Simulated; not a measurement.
## Geometry relaxation, with input and output: Ga$_{16}$BO$_{24}$ (part 1 of 6)

System: Ga$_{16}$BO$_{24}$ (defect cell, 41 atoms in the cell).
Method: DFT PBEsol, scalar-relativistic, plane waves, PAW, spin-polarised.

The structure derives from a Materials Project entry. It belongs to a series of runs on one base structure; here: B interstitial, charge +0, atoms relaxed at the host's cell.

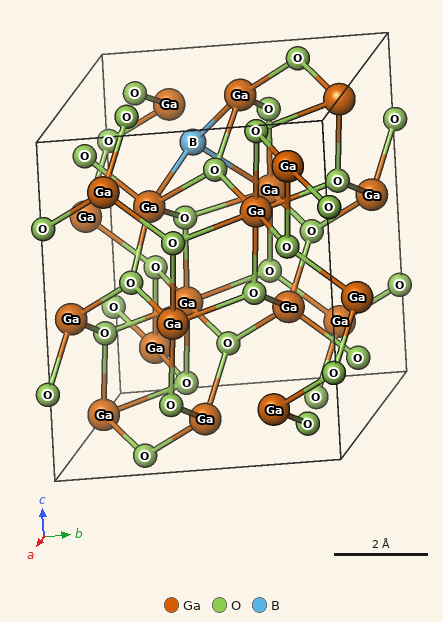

Figure 1. The input geometry (ball-and-stick view of the cell of the calculation, seen slightly off an axis). An atom can appear more than once, as a periodic image.

## Input file
```yaml
crystal:
  lattice:
    - [4.7582679735, -1.5236550128, 5.6478147353]
    - [6.1387111818, 4.5709650384, 0.0036337028]
    - [-1.3804432083, 6.0946200512, 5.6441810325]
  atoms:
    - { symbol: Ga, position: [0.8486624147, 0.8338738628, 0.8367602065] }
    - { symbol: Ga, position: [0.0986624147, 0.5838738628, 0.5867602065] }
    - { symbol: Ga, position: [0.5986624147, 0.0838738628, 0.0867602065] }
    - { symbol: Ga, position: [0.3486624147, 0.3338738628, 0.3367602065] }
    - { symbol: Ga, position: [0.9013375853, 0.4161261372, 0.4132397935] }
    - { symbol: Ga, position: [0.1513375853, 0.1661261372, 0.1632397935] }
    - { symbol: Ga, position: [0.6513375853, 0.6661261372, 0.6632397935] }
    - { symbol: Ga, position: [0.4013375853, 0.9161261372, 0.9132397935] }
    - { symbol: Ga, position: [0.0344114743, 0.7845488503, 0.1701912308] }
    - { symbol: Ga, position: [0.2757993498, 0.5410960076, 0.9172294517], spin: 0.143 }
    - { symbol: Ga, position: [0.7844114743, 0.0345488503, 0.4201912308] }
    - { symbol: Ga, position: [0.5449215837, 0.2693837229, 0.6752575222], spin: 0.143 }
    - { symbol: Ga, position: [0.7155885257, 0.4654511497, 0.0798087692] }
    - { symbol: Ga, position: [0.9655885257, 0.2154511497, 0.8298087692] }
    - { symbol: Ga, position: [0.4655885257, 0.7154511497, 0.3298087692] }
    - { symbol: Ga, position: [0.2155885257, 0.9654511497, 0.5798087692] }
    - { symbol: O, position: [0.9998595259, 0.0076735405, 0.7442097261] }
    - { symbol: O, position: [0.2498595259, 0.7576735405, 0.4942097261] }
    - { symbol: O, position: [0.7498595259, 0.2576735405, 0.9942097261] }
    - { symbol: O, position: [0.4998595259, 0.5076735405, 0.2442097261] }
    - { symbol: O, position: [0.7501404741, 0.2423264595, 0.5057902739] }
    - { symbol: O, position: [0.0001404741, 0.9923264595, 0.2557902739] }
    - { symbol: O, position: [0.5012463321, 0.494815033, 0.7584856203], spin: 0.143 }
    - { symbol: O, position: [0.2501404741, 0.7423264595, 0.0057902739] }
    - { symbol: O, position: [0.0887022386, 0.5648587501, 0.3485314971] }
    - { symbol: O, position: [0.3387022386, 0.3148587501, 0.0985314971] }
    - { symbol: O, position: [0.8387022386, 0.8148587501, 0.5985314971] }
    - { symbol: O, position: [0.5887022386, 0.0648587501, 0.8485314971] }
    - { symbol: O, position: [0.6612977614, 0.6851412499, 0.9014685029] }
    - { symbol: O, position: [0.9112977614, 0.4351412499, 0.6514685029] }
    - { symbol: O, position: [0.4112977614, 0.9351412499, 0.1514685029] }
    - { symbol: O, position: [0.1612977614, 0.1851412499, 0.4014685029] }
    - { symbol: O, position: [0.4287531886, 0.9018001792, 0.6808381628] }
    - { symbol: O, position: [0.6787531886, 0.6518001792, 0.4308381628] }
    - { symbol: O, position: [0.1658395812, 0.1475168072, 0.9188210044], spin: 0.143 }
    - { symbol: O, position: [0.9287531886, 0.4018001792, 0.1808381628] }
    - { symbol: O, position: [0.3188496407, 0.336383885, 0.5798462419], spin: 0.143 }
    - { symbol: O, position: [0.5712468114, 0.0981998208, 0.3191618372] }
    - { symbol: O, position: [0.0727736149, 0.5873746345, 0.8200452768], spin: 0.143 }
    - { symbol: O, position: [0.8212468114, 0.8481998208, 0.0691618372] }
    - { symbol: B, position: [0.2804225279, 0.3685351031, 0.7902943467], spin: 0.143 }
  host:
    lattice:
      - [6.1387111818, -1.5236550128, 0.0036337028]
      - [6.1387111818, 1.5236550128, 0.0036337028]
      - [-1.3804432083, 0.0, 5.6441810325]
    atoms:
      - { symbol: Ga, position: [0.3412681387, 0.3412681387, 0.6854226212] }
      - { symbol: Ga, position: [0.6587318613, 0.6587318613, 0.3145773788] }
      - { symbol: Ga, position: [0.9094801623, 0.9094801623, 0.2046027052] }
      - { symbol: Ga, position: [0.0905198377, 0.0905198377, 0.7953972948] }
      - { symbol: O, position: [0.5037665332, 0.5037665332, 0.744069252] }
      - { symbol: O, position: [0.4962334668, 0.4962334668, 0.255930748] }
      - { symbol: O, position: [0.8267804943, 0.8267804943, 0.4372337357] }
      - { symbol: O, position: [0.1732195057, 0.1732195057, 0.5627662643] }
      - { symbol: O, position: [0.1652766839, 0.1652766839, 0.1095913514] }
      - { symbol: O, position: [0.8347233161, 0.8347233161, 0.8904086486] }
basis:
  ecutwfc: 420
  xc_grid: 2
kpoints:
  mp_grid: { grid: [2, 2, 2], shift: [0.5, 0.5, 0.5] }
hamiltonian:
  xc: pbesol
scf:
  occupations: { method: gaussian, width: 0.01 }
output:
  forces: true
  stress: false
  eigenvalues: true
  populations: true
  charged_corrections: { defect_position: [0.2827381, 0.36011905, 0.80059524] }
magnetization:
  spin_polarized: true
relax:
  adjacent_minimum: "off"
  f_tol: 0.025
  max_steps: 45
```

Run on 4 threads of Arm Neoverse V2, 24 GiB of memory available, shared host.

Launched with:
```bash
dft run input.yaml --threads 4 --pin off --max-ram 10240MiB --backend cpu --events-out ev --progress --plain --runs-dir out
```

## What the program printed
```
Engine: dft, aarch64-unknown-linux-gnu
Pseudopotentials: kind: paw
Pseudopotential: Ga, paw, valence charge 13, recommended cutoff 420 eV (normal), Ga.paw
Pseudopotential: O, paw, valence charge 6, recommended cutoff 420 eV (normal), O.paw
Pseudopotential: B, paw, valence charge 3, recommended cutoff 420 eV (normal), B.paw
Functional definition: PBEsol
  exchange = pbesol_x
  correlation = pbesol_c
Crystal: 41 atoms, lattice volume = 422.394 Å³
Basis set: ecut = 420 eV, 8239 PW (Γ), exchange–correlation on 108×108×120 points (8 copies of the dense FFT grid, shifted against one another)
Bands: 220, of which v1, the nominal top of the filled ones, is band 178 counted from 1 (177 counted from 0)
Symmetry: 1 space group operations
Space group: P1 (ITA 1), of the structure as read, at distance tolerance 7.5e-5 Å
Magnetic group: BNS 1.1 (UNI 1), of the structure as read, at distance tolerance 7.5e-5 Å
k-points: 4 of 8 (time reversal used)
Non-local potential: Ga, projectors of the file, l = 0: 2, l = 1: 2, l = 2: 3, l = 3: 1
Non-local potential: O, projectors of the file, l = 0: 2, l = 1: 2, l = 2: 1
Non-local potential: B, projectors of the file, l = 0: 2, l = 1: 2, l = 2: 1
PAW form: soft (Blöchl's): semilocal exchange-correlation on the pseudo side does not see the compensation charge
PAW frozen core: Ga, regenerated for the run's functional, and the local potential with it (the file was generated under x = pbe(κ = 0.804, μ = 0.2195149727645171), c = pbe(β = 0.06672455060314922))
PAW frozen core: O, regenerated for the run's functional, and the local potential with it (the file was generated under x = pbe(κ = 0.804, μ = 0.2195149727645171), c = pbe(β = 0.06672455060314922))
PAW frozen core: B, regenerated for the run's functional, and the local potential with it (the file was generated under x = pbe(κ = 0.804, μ = 0.2195149727645171), c = pbe(β = 0.06672455060314922))
PAW one-centre angular grid: Ga, 590 points (default); XC on 64 Gauss nodes
PAW one-centre angular grid: O, 110 points (default); XC on 64 Gauss nodes
PAW one-centre angular grid: B, 110 points (default); XC on 64 Gauss nodes
Initial density: superposition of atomic densities (chi_scale 0.1, normalization cell, long waves kept (reshape's long-wave potential 0.11 eV rms))
Starting moments: Σ|m| = 1.001 μB on 7 of 41 sites
Initial wavefunctions: pseudopotential atomic-orbital guess
Functional: x = pbesol(κ = 0.804, μ = 0.12345679012345678), c = pbesol(β = 0.046)
SCF iter   1: F=—  HF=-73520.011796 eV  |F-HF|=—  |Δ(HF+E_count)|=         —  Δρ=5.44e-2 (↑5.20e-2 ↓5.44e-2)  dr2=2.55e1  dr2_m=1.33e-1  M=0.497 μB ∫|m|=0.551 μB  β_m=0.30  ethr=3.10e-3  ⟨swp⟩=6.0  Hψ=6280  notcnv=0  defer=10
preconditioner: auto → Resta (q_TF=auto, 2.650 Å⁻¹)  ε∞=4.3  [insulator: Δε(μ)=0.030 eV  Ē_g=18.601 eV  σ=0.010 eV  W_gap=0.97  n_scr=130 (ndim 8)  ℏωp=34.0 eV  f_vac=0.000  D(μ)=3.56/eV (n_scr^D=14)  ε∞_Penn≈4.3]
spin=Collinear: Resta preconditioning applied to the charge; magnetization (m = ρ↑ − ρ↓) channel mixes plain (no charge-response kernel on spin).
SCF iter   2: F=—  HF=-73514.816133 eV  |F-HF|=—  |Δ(HF+E_count)|=    5.20e0  Δρ=3.57e-2 (↑3.36e-2 ↓3.57e-2)  dr2=1.06e1  dr2_m=6.64e-2  M=0.500 μB ∫|m|=0.529 μB  β_m=0.30  ethr=3.10e-3  ⟨swp⟩=3.0  Hψ=3304  notcnv=0  defer=297
SCF iter   3: F=—  HF=-73511.211318 eV  |F-HF|=—  |Δ(HF+E_count)|=    3.60e0  Δρ=9.60e-3 (↑8.85e-3 ↓9.60e-3)  dr2=7.30e-1  dr2_m=3.97e-2  M=0.428 μB ∫|m|=0.457 μB  β_m=0.30  ethr=2.98e-3  ⟨swp⟩=2.9  Hψ=2740  notcnv=0  defer=297
SCF iter   4: F=—  HF=-73510.852095 eV  |F-HF|=—  |Δ(HF+E_count)|=   3.59e-1  Δρ=4.38e-3 (↑4.38e-3 ↓3.69e-3)  dr2=1.36e-1  dr2_m=2.26e-2  M=0.334 μB ∫|m|=0.361 μB  β_m=0.30  ethr=2.06e-4  ⟨swp⟩=2.5  Hψ=3320  notcnv=0  defer=287
SCF iter   5: F=—  HF=-73510.900299 eV  |F-HF|=—  |Δ(HF+E_count)|=   4.82e-2  Δρ=2.89e-3 (↑2.89e-3 ↓2.35e-3)  dr2=3.83e-2  dr2_m=1.07e-2  M=0.416 μB ∫|m|=0.441 μB  β_m=0.30  ethr=3.84e-5  ⟨swp⟩=3.1  Hψ=2820  notcnv=0  defer=287
SCF iter   6: F=—  HF=-73510.918382 eV  |F-HF|=—  |Δ(HF+E_count)|=   1.81e-2  Δρ=1.82e-3 (↑1.82e-3 ↓1.52e-3)  dr2=1.42e-2  dr2_m=5.39e-3  M=0.452 μB ∫|m|=0.477 μB  β_m=0.30  ethr=1.08e-5  ⟨swp⟩=3.0  Hψ=2750  notcnv=0  defer=287
SCF iter   7: F=—  HF=-73510.923957 eV  |F-HF|=—  |Δ(HF+E_count)|=   5.58e-3  Δρ=9.42e-4 (↑9.42e-4 ↓8.86e-4)  dr2=1.49e-3  dr2_m=2.93e-3  M=0.447 μB ∫|m|=0.471 μB  β_m=0.30  ethr=3.99e-6  ⟨swp⟩=3.0  Hψ=3199  notcnv=0  defer=287
SCF iter   8: F=—  HF=-73510.924666 eV  |F-HF|=—  |Δ(HF+E_count)|=   7.09e-4  Δρ=6.70e-4 (↑6.65e-4 ↓6.70e-4)  dr2=1.47e-4  dr2_m=1.67e-3  M=0.432 μB ∫|m|=0.456 μB  β_m=0.30  ethr=4.19e-7  ⟨swp⟩=2.0  Hψ=2204  notcnv=0  defer=287
Mixer restart at iter 8: flushing history
spin-set hold released at iteration 8 (site moments contracting): the magnetisation degrees of freedom join the quasi-Newton model from the next iteration; the mixer history was flushed
SCF iter   9: F=—  HF=-73510.925098 eV  |F-HF|=—  |Δ(HF+E_count)|=   4.33e-4  Δρ=5.02e-4 (↑4.94e-4 ↓5.02e-4)  dr2=8.07e-5  dr2_m=9.26e-4  M=0.428 μB ∫|m|=0.453 μB  β_m=0.65  ethr=4.15e-8  ⟨swp⟩=2.0  Hψ=2893  notcnv=0  defer=287
SCF iter  10: F=—  HF=-73510.925695 eV  |F-HF|=—  |Δ(HF+E_count)|=   5.96e-4  Δρ=6.16e-5 (↑6.16e-5 ↓5.04e-5)  dr2=1.15e-5  dr2_m=8.68e-6  M=0.418 μB ∫|m|=0.443 μB  β_m=0.79  ethr=4.40e-9  ⟨swp⟩=10.4  Hψ=9761  notcnv=0
SCF iter  11: F=—  HF=-73510.925700 eV  |F-HF|=—  |Δ(HF+E_count)|=   5.27e-6  Δρ=3.24e-5 (↑2.78e-5 ↓3.24e-5)  dr2=8.35e-6  dr2_m=1.36e-6  M=0.415 μB ∫|m|=0.440 μB  β_m=0.75  ethr=3.24e-9  ⟨swp⟩=4.2  Hψ=5577  notcnv=0
SCF iter  12: F=—  HF=-73510.925699 eV  |F-HF|=—  |Δ(HF+E_count)|=   1.02e-6  Δρ=8.89e-6 (↑8.82e-6 ↓8.89e-6)  dr2=6.68e-7  dr2_m=1.49e-7  M=0.414 μB ∫|m|=0.439 μB  β_m=0.81  ethr=2.35e-9  ⟨swp⟩=4.0  Hψ=5517  notcnv=0
SCF iter  13: F=-73510.925699 eV  HF=-73510.925699 eV  |F-HF|=1.15e-7  |Δ(HF+E_count)|=   1.22e-7  Δρ=4.85e-6 (↑4.85e-6 ↓4.51e-6)  dr2=1.94e-7  dr2_m=2.49e-8  M=0.413 μB ∫|m|=0.438 μB  ethr=1.88e-10  ⟨swp⟩=2.5  Hψ=3216  notcnv=0
SCF 1 converged in 13 iterations: F = -73510.925699 eV  dr2 = 1.94e-7
  greatest PAW one-centre occupation: 0.998 electrons in one spin orbital (limit 2), on the Ga atom at site 1 (counted from 0), in its partial waves of l = 2
relax step   1: F+E_penalty+E_count = -73510.92569904 eV  Δ(F+E_penalty+E_count) = +0.000e0 eV  max|allowed force component| = 4.901e0 eV/Å  Δτ_max = 0.0000 Å  (13 SCF iters, dr2 threshold 1.56e-5 eV, accepted)
Initial density: handed on by an earlier stage of this run
Starting moments: Σ|m| = 1.001 μB on 7 of 41 sites; this step starts from the density that it was given
Initial wavefunctions: those handed on with the density
iter 1 solved again at ethr=1.32e-4 eV; its pass at ethr=3.10e-3 eV (dr2=4.68e-1 eV) is discarded
SCF iter   1: F=—  HF=-73513.118446 eV  |F-HF|=—  |Δ(HF+E_count)|=         —  Δρ=8.16e-3 (↑7.43e-3 ↓8.16e-3)  dr2=4.67e-1  dr2_m=1.01e-2  M=0.000 μB ∫|m|=0.070 μB  β_m=0.30  ethr=1.32e-4  ⟨swp⟩=1.2  Hψ=6137  notcnv=0  defer=290
preconditioner: auto → Resta (q_TF=auto, 2.650 Å⁻¹)  ε∞=4.8  [insulator: Δε(μ)=0.048 eV  Ē_g=17.563 eV  σ=0.010 eV  W_gap=1.00  n_scr=130 (ndim 8)  ℏωp=34.0 eV  f_vac=0.006  D(μ)=0.09/eV (n_scr^D=0)  ε∞_Penn≈4.8]
spin=Collinear: Resta preconditioning applied to the charge; magnetization (m = ρ↑ − ρ↓) channel mixes plain (no charge-response kernel on spin).
SCF iter   2: F=—  HF=-73513.034873 eV  |F-HF|=—  |Δ(HF+E_count)|=   8.36e-2  Δρ=5.40e-3 (↑4.86e-3 ↓5.40e-3)  dr2=1.69e-1  dr2_m=5.20e-3  M=0.000 μB ∫|m|=0.054 μB  β_m=0.51  ethr=1.32e-4  ⟨swp⟩=2.2  Hψ=1572  notcnv=0  defer=290
SCF iter   3: F=—  HF=-73512.992035 eV  |F-HF|=—  |Δ(HF+E_count)|=   4.28e-2  Δρ=1.33e-3 (↑1.21e-3 ↓1.33e-3)  dr2=1.33e-2  dr2_m=4.53e-4  M=0.000 μB ∫|m|=0.021 μB  β_m=0.55  ethr=4.75e-5  ⟨swp⟩=2.8  Hψ=2761  notcnv=0  defer=292
SCF iter   4: F=—  HF=-73512.992879 eV  |F-HF|=—  |Δ(HF+E_count)|=   8.45e-4  Δρ=2.79e-4 (↑2.79e-4 ↓2.63e-4)  dr2=1.07e-3  dr2_m=2.60e-5  M=0.000 μB ∫|m|=0.008 μB  β_m=0.77  ethr=3.75e-6  ⟨swp⟩=2.0  Hψ=3040  notcnv=0  defer=292
SCF iter   5: F=—  HF=-73512.993341 eV  |F-HF|=—  |Δ(HF+E_count)|=   4.61e-4  Δρ=1.44e-4 (↑1.44e-4 ↓1.44e-4)  dr2=3.03e-4  dr2_m=1.07e-6  M=0.000 μB ∫|m|=0.002 μB  β_m=0.65  ethr=3.01e-7  ⟨swp⟩=2.0  Hψ=2932  notcnv=0  defer=292
iter 6 did not close the SCF: its close was put off for a magnetic moment that had not settled (scf_convergence_deferred on its scf_iter line)
SCF iter   6: F=-73512.993262 eV  HF=-73512.993260 eV  |F-HF|=1.92e-6  |Δ(HF+E_count)|=   8.03e-5  Δρ=3.09e-5 (↑3.06e-5 ↓3.09e-5)  dr2=1.72e-5  dr2_m=3.59e-7  M=0.000 μB ∫|m|=0.001 μB  β_m=0.83  ethr=2.82e-8  ⟨swp⟩=9.4  Hψ=8425  notcnv=0
SCF iter   7: F=-73512.993265 eV  HF=-73512.993268 eV  |F-HF|=2.44e-6  |Δ(HF+E_count)|=   7.15e-6  Δρ=1.60e-5 (↑1.47e-5 ↓1.60e-5)  dr2=3.61e-6  dr2_m=2.75e-8  M=0.000 μB ∫|m|=0.000 μB  ethr=4.83e-9  ⟨swp⟩=3.0  Hψ=5556  notcnv=0
WARN: the starting moments were not kept: the SCF closed with an absolute magnetisation of 2.8e-4 μB, where they sum to 1.001 μB in size (7 sites). That is at most 0.1 of that sum. Measured as dr2_m measures the in/out step, that magnetisation stands 1.1e-8 eV from none, at or under the dr2_threshold of 1.0e-4 eV: it is no larger than a step whose dr2_m would equal this threshold. The system may hold no moment; this SCF shows only that its start led to no more than that. This SCF took its magnetisation from the state that an earlier stage of the run handed on, and the starting moments (crystal.atoms[].spin, magnetization.per_species, magnetization.initial_magnetization, or on a non-collinear deck that types none of these the spinor_matrix: blocks that start its atoms; where the total moment is fixed, keep their sum and leave initial_magnetization as it is) reach it only through that state. Under a hybrid functional, moments that its semilocal warm-up loses can be held through it (magnetization.spin_locking: {lock_spins: true, release_at_the_exchange_loop: true}, refused in a deck that types no crystal.atoms[].spin or magnetization.per_species, and beside md: or magnetic_configurations:, beside output.atomic_orbital_hamiltonian at one k-point under exchange of full range, and beside output.current_voltage). To try another start, change the starting moments or, where the run itself opened from a saved state (the deck's checkpoint.read, a session's seed or a resume), run it without that state.
SCF 2 converged in 7 iterations: F = -73512.993265 eV  dr2 = 3.61e-6
[... from here on the iterations of each SCF are left out, up to the last one ...]
relax step   2: F+E_penalty+E_count = -73512.99326517 eV  Δ(F+E_penalty+E_count) = -2.068e0 eV  max|allowed force component| = 3.665e0 eV/Å  Δτ_max = 0.1493 Å  (7 SCF iters, dr2 threshold 1.00e-4 eV, accepted)
[... from here on the SCF iterations and repeated set-up lines of each step are left out, up to the last step ...]
SCF 3 converged in 6 iterations: F = -73514.912602 eV  dr2 = 3.66e-5
relax step   3: F+E_penalty+E_count = -73514.91260201 eV  Δ(F+E_penalty+E_count) = -1.919e0 eV  max|allowed force component| = 2.500e0 eV/Å  Δτ_max = 0.1957 Å  (6 SCF iters, dr2 threshold 1.00e-4 eV, accepted)
SCF 4 converged in 6 iterations: F = -73515.568636 eV  dr2 = 1.82e-5
relax step   4: F+E_penalty+E_count = -73515.56863596 eV  Δ(F+E_penalty+E_count) = -6.560e-1 eV  max|allowed force component| = 2.365e0 eV/Å  Δτ_max = 0.0986 Å  (6 SCF iters, dr2 threshold 1.00e-4 eV, accepted)
SCF 5 converged in 6 iterations: F = -73515.804114 eV  dr2 = 1.76e-5
relax step   5: F+E_penalty+E_count = -73515.80411436 eV  Δ(F+E_penalty+E_count) = -2.355e-1 eV  max|allowed force component| = 3.350e0 eV/Å  Δτ_max = 0.1950 Å  (6 SCF iters, dr2 threshold 1.00e-4 eV, accepted)
SCF 6 converged in 5 iterations: F = -73516.020055 eV  dr2 = 7.79e-5
relax step   6: F+E_penalty+E_count = -73516.02005539 eV  Δ(F+E_penalty+E_count) = -2.159e-1 eV  max|allowed force component| = 5.197e-1 eV/Å  Δτ_max = 0.1049 Å  (5 SCF iters, dr2 threshold 1.00e-4 eV, accepted)
SCF 7 converged in 5 iterations: F = -73516.037379 eV  dr2 = 4.35e-6
relax step   7: F+E_penalty+E_count = -73516.03737902 eV  Δ(F+E_penalty+E_count) = -1.732e-2 eV  max|allowed force component| = 1.552e-1 eV/Å  Δτ_max = 0.0151 Å  (5 SCF iters, dr2 threshold 1.69e-5 eV, accepted)
SCF 8 converged in 7 iterations: F = -73516.027689 eV  dr2 = 3.83e-7
relax step   8: F+E_penalty+E_count = -73516.02768919 eV  Δ(F+E_penalty+E_count) = +9.690e-3 eV  max|allowed force component| = 2.142e-1 eV/Å  Δτ_max = 0.0663 Å  (7 SCF iters, dr2 threshold 1.50e-6 eV, rejected (line search))
SCF 9 converged in 8 iterations: F = -73516.043104 eV  dr2 = 4.85e-8
relax step   9: F+E_penalty+E_count = -73516.04310415 eV  Δ(F+E_penalty+E_count) = -5.725e-3 eV  max|allowed force component| = 1.011e-1 eV/Å  Δτ_max = 0.0228 Å  (8 SCF iters, accepted)
SCF 10 converged in 6 iterations: F = -73516.041290 eV  dr2 = 2.41e-7
relax step  10: F+E_penalty+E_count = -73516.04129001 eV  Δ(F+E_penalty+E_count) = +1.814e-3 eV  max|allowed force component| = 1.508e-1 eV/Å  Δτ_max = 0.0191 Å  (6 SCF iters, dr2 threshold 9.12e-7 eV, rejected (line search))
SCF 11 converged in 7 iterations: F = -73516.043936 eV  dr2 = 1.62e-8
```

The PBEsol relaxation behind this (41 atoms in its input) took 13 min of wall time on 4 threads of Arm Neoverse V2. The machine was shared with other jobs. The program was a development build.
